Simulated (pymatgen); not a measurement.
# Powder pattern of EuCd₂As₂

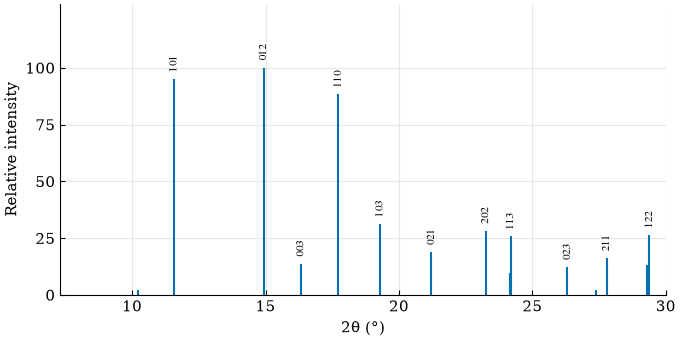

EuCd₂As₂ in the trigonal space group P3̄m1, a = 4.470 Å and c = 7.278 Å (computed by DFT). What is shown is a simulation from the crystal structure: X-rays of 0.6887 Å, from 1° to 30°, kinematic theory, B factors of 0.4 to 0.5 Å². Lines under 2 % of the strongest are left out.

The strongest line is (012) at 2θ = 14.92°, which by Bragg's law belongs to a spacing of 2.651 Å. The next strongest, (101) at 11.56°, reaches 95 % of it. (015) and (122) lie only 0.11° apart near 29.3°, so a laboratory diffractometer would show them as one peak. The first line, (100) at 10.21°, comes from the widest-spaced planes that reflect noticeably, 3.872 Å apart.

The nine strongest lines:

| 2θ (°) | d (Å) | hkl | planes | relative intensity |
| --- | --- | --- | --- | --- |
| 11.56 | 3.418 | 101 | 12 | 95 |
| 14.92 | 2.651 | 012 | 12 | 100 |
| 17.72 | 2.235 | 110 | 6 | 88 |
| 19.29 | 2.056 | 103 | 12 | 31 |
| 21.21 | 1.871 | 021 | 12 | 19 |
| 23.25 | 1.709 | 202 | 12 | 28 |
| 24.18 | 1.644 | 113 | 12 | 26 |
| 27.78 | 1.435 | 211 | 24 | 16 |
| 29.39 | 1.358 | 122 | 24 | 26 |

Measured cost: 1.2 s on 1 thread of Arm Neoverse V2, shared host (pymatgen, X-ray powder pattern, EuCd2As2).
